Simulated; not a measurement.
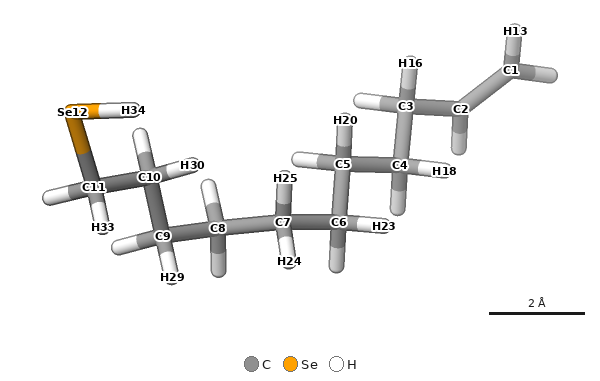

*The structure (stick view, seen at a tilt; atoms are numbered from 1 in the order of the input).*

## Single-point calculation, with input and output: C₁₁H₂₂Se (charge +1)

System: C₁₁H₂₂Se, charge +1, multiplicity 2.
Method: UHF/def2-SVP.

The geometry comes from this level: PBE-D4/def2-SVP.

### Input
```yaml
crystal:
  periodic: [false, false, false]
  atoms:
    - {symbol: C, position_ang: [-6.184185, 1.101713, 0.052600]}
    - {symbol: C, position_ang: [-5.259912, 0.186012, 0.390593]}
    - {symbol: C, position_ang: [-3.798231, 0.461142, 0.600108]}
    - {symbol: C, position_ang: [-2.892806, -0.258032, -0.415124]}
    - {symbol: C, position_ang: [-1.398464, -0.031257, -0.172069]}
    - {symbol: C, position_ang: [-0.504935, -0.715660, -1.211901]}
    - {symbol: C, position_ang: [1.000777, -0.487975, -1.023062]}
    - {symbol: C, position_ang: [1.594377, -1.151769, 0.226311]}
    - {symbol: C, position_ang: [3.123470, -1.061405, 0.328828]}
    - {symbol: C, position_ang: [3.664868, 0.360780, 0.532716]}
    - {symbol: C, position_ang: [5.186438, 0.395009, 0.637576]}
    - {symbol: Se, position_ang: [5.949282, 2.182337, 1.006921]}
    - {symbol: H, position_ang: [-5.917052, 2.164831, -0.073738]}
    - {symbol: H, position_ang: [-7.239627, 0.830229, -0.106816]}
    - {symbol: H, position_ang: [-5.573319, -0.868974, 0.508188]}
    - {symbol: H, position_ang: [-3.612728, 1.556706, 0.556585]}
    - {symbol: H, position_ang: [-3.504733, 0.135483, 1.625198]}
    - {symbol: H, position_ang: [-3.163127, 0.078571, -1.440431]}
    - {symbol: H, position_ang: [-3.107066, -1.350683, -0.393955]}
    - {symbol: H, position_ang: [-1.185866, 1.062178, -0.170314]}
    - {symbol: H, position_ang: [-1.140328, -0.387016, 0.850228]}
    - {symbol: H, position_ang: [-0.712963, -1.810231, -1.209864]}
    - {symbol: H, position_ang: [-0.800192, -0.357686, -2.222813]}
    - {symbol: H, position_ang: [1.538412, -0.876300, -1.916682]}
    - {symbol: H, position_ang: [1.199783, 0.606786, -1.004075]}
    - {symbol: H, position_ang: [1.143069, -0.712529, 1.143710]}
    - {symbol: H, position_ang: [1.299248, -2.224565, 0.229880]}
    - {symbol: H, position_ang: [3.469937, -1.699705, 1.171432]}
    - {symbol: H, position_ang: [3.577927, -1.500719, -0.588531]}
    - {symbol: H, position_ang: [3.345621, 1.015196, -0.307106]}
    - {symbol: H, position_ang: [3.220726, 0.805419, 1.449835]}
    - {symbol: H, position_ang: [5.544382, -0.221703, 1.488485]}
    - {symbol: H, position_ang: [5.669910, -0.005242, -0.276326]}
    - {symbol: H, position_ang: [5.467306, 2.779050, -0.266356]}
basis:
  gaussian: {orbitals: def2-SVP, initial_orbitals: start.molden}
total_charge: 1
magnetization: {spin_polarized: true, initial_magnetization: 1}
hamiltonian: {xc: hf}
scf: {omitted_lower_state_checks: [starts]}
output: {orbitals: {seedname: orbitals}}
```

Machine: 4 threads of Arm Neoverse V1, 23 GiB of memory available, shared host.

Command:
```bash
dft run in.yaml --threads 4 --pin off --events-out ev --progress --plain --max-ram 6963MiB
```

### Output
```
Functional definition: HF
  name "HF"
  cite "Fock, Z. Phys. 61, 126 (1930) doi:10.1007/BF01340294"
  parent pbe
  exchange = exact_x
  correlation = 0
these checks for a lower state are left out or cut short: starts
3066 factors; integrals over basis functions are off by at most 1.5e-3 eV
mean field evaluation 1: about -76959.1661 eV, gradient 2.0e1 eV
mean field evaluation 2: about -76961.2689 eV, gradient 2.7e0 eV
mean field evaluation 4: about -76961.4946 eV, gradient 1.1e-1 eV
mean field evaluation 8: about -76961.7485 eV, gradient 7.0e-5 eV
mean field -76961.74850342 eV, -2828.2920909540 hartree, gradient 5.9e-6 eV, S^2 0.781179; 0 other end points of the search recorded, 0 dependent functions left out
reference -76961.74850342 eV, -2828.2920909540 hartree; 61, 60 occupied and 235, 236 virtual orbitals, 3066 factors
Total energy: -76961.74850342 eV, -2828.2920909540 hartree
Checks for a lower state left out: starts
```

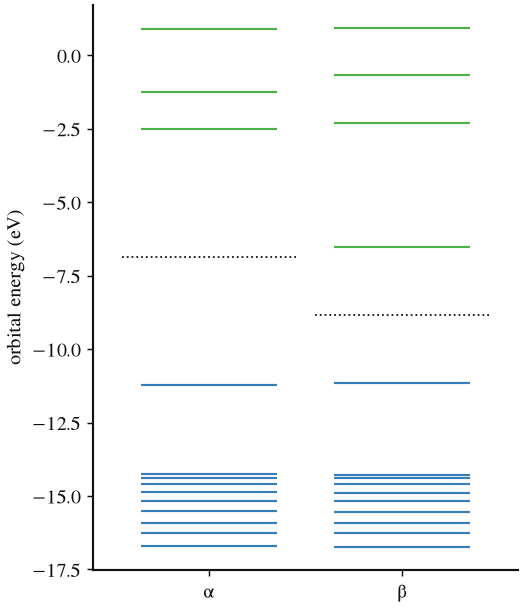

*Orbital energies near the frontier for α and β spins; the dotted line parts filled from empty levels, and levels within 0.02 eV of each other stand side by side.*

α: highest filled −11.23 eV, lowest empty −2.50 eV, 8.73 eV apart; β: highest filled −11.14 eV, lowest empty −6.52 eV, 4.62 eV apart.

### Key numbers

| quantity | value |
| --- | --- |
| outcome | converged |
| total energy | −76961.7485 eV |
| ⟨S²⟩ | 0.781 |
| SCF solution under orbital rotations | stable |
| HOMO (either spin) | −11.14 eV |
| LUMO (either spin) | −6.52 eV |
| wall time | 25 s (CPU time 95 s) |
| peak memory | 1.8 GiB |
